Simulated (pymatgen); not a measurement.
# Reading strain from powder lines: Rb₃P₁₁

Rb₃P₁₁ (space group Pbcn, No. 60); a = 10.881 Å, b = 14.440 Å and c = 10.813 Å (computed by DFT). Kinematic patterns for Cu Kα₁ radiation (1.5406 Å), computed for this cell and for copies with all axes scaled by +0.5 % and +2.0 %.

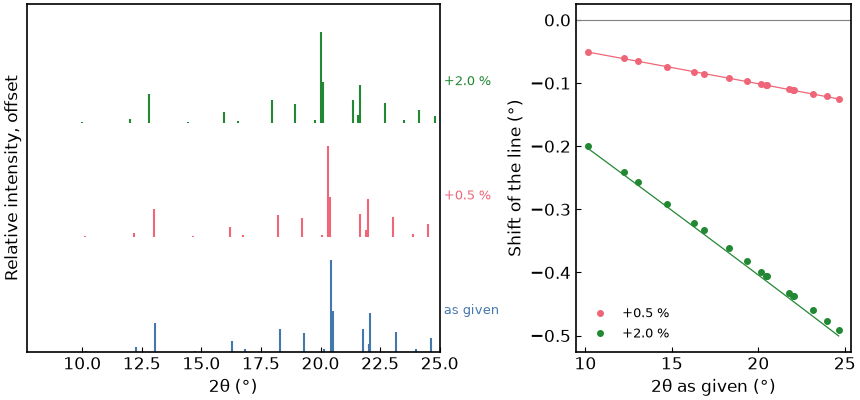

When every axis grows by 2.0 %, (110) at 10.17° moves by −0.20° and (040) at 24.64° by −0.49°. Differentiating Bragg's law gives Δ(2θ) = −2 tan θ · Δd/d (the curves on the right), so the same strain shifts lines at high angles most. That's why lattice constants are best taken from them. The structure is taken as given: this run doesn't tell whether it is the form that the compound takes at room conditions.

Wall times of the underlying runs (pymatgen, X-ray powder pattern, Rb3P11): 2 runs, 1.2 to 1.3 s each, on 1 thread of Arm Neoverse V2, shared host.
